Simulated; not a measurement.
# Counting the atoms in a cell of LiAl₃

LiAl₃, cubic, space group Pm3̄m (No. 221); a = 4.001 Å. Cell and atoms were relaxed with PBEsol.

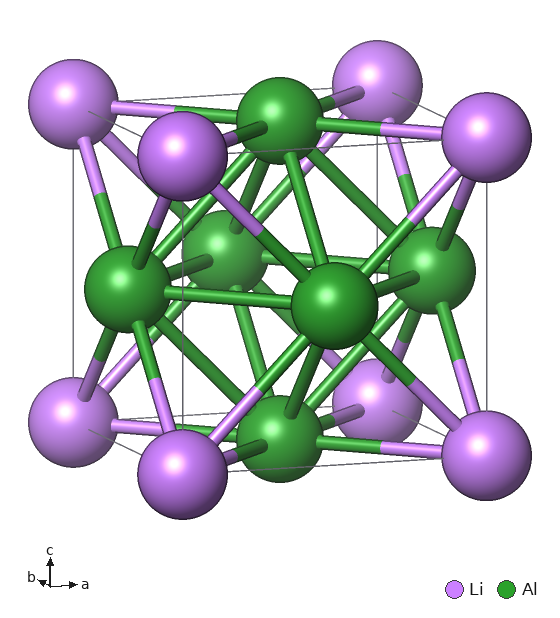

An atom on a face belongs half to this cell, one on an edge a quarter and one at a corner an eighth, since the neighbouring cells share it. That gives:

| element | place | drawn | share of each | atoms |
| --- | --- | --- | --- | --- |
| Li | at a corner | 8 | 1/8 | 1 |
| Al | on a face | 6 | 1/2 | 3 |

So the cell holds 1 Li and 3 Al, which is one formula unit of LiAl₃.

Its volume is 64.05 Å³ and the atoms in it weigh 87.88 u, so the density is 87.88 × 1.6605 / 64.05 = 2.28 g/cm³.

The structure is taken as given: this run doesn't tell whether it is the form that the compound takes at room conditions.

Measured cost: 2.1 s on 4 threads of Arm Neoverse V2, shared host (cell relaxation, PBEsol, LiAl3, 4 atoms, k-mesh 10×10×10, cutoff 420 eV).
